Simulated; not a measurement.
# From density of states to photoemission: 1T-SnSe₂ monolayer

1T-SnSe₂ monolayer; a = 3.811 Å in the plane. Calculated with the PBEsol functional (a plane-wave cutoff of 420 eV and 12 × 12 × 1 k-points). Each shell's density of states is weighted with its atomic cross section and its angular factor (linearly polarised light, analyser at 0°) and broadened (Gaussian of 0.45 eV, Lorentzian of 0.1 eV growing by 0.05 eV per eV of depth). Atoms further below the surface count less.

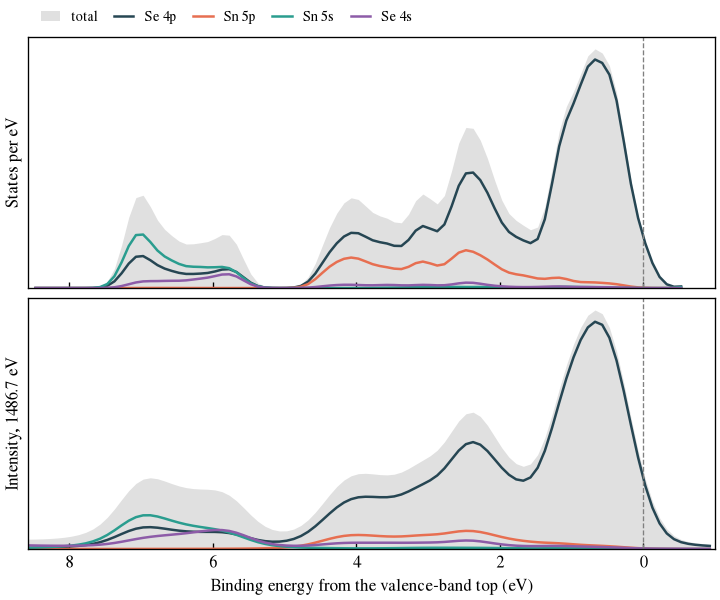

Of the intensity that the plotted states yield at 1486.7 eV no shell's share differs by more than 8 points from its share of the states, so the spectrum follows the density of states. In the plot the spectrum peaks at 0.7 eV (Se 4p, 95 %), 2.4 eV (Se 4p, 78 %) and 6.9 eV (Sn 5s, 48 %). Other strong lines lie outside the plot: Se 4s at 11.8 eV and Sn 4d at 21.1 eV. Measured levels of such inner shells lie deeper. Spin–orbit coupling, left out here, splits the Sn 4d line.

Kohn–Sham levels stand in for ionisation energies here, which is an approximation. The run has no spin–orbit coupling, which matters for Se and Sn.

The run (SCF, states at listed k-points and DOS, PBEsol, SnSe2, 3 atoms, k-mesh 12×12×1, cutoff 420 eV) took 6.4 s on 4 threads of Arm Neoverse V1, shared host.
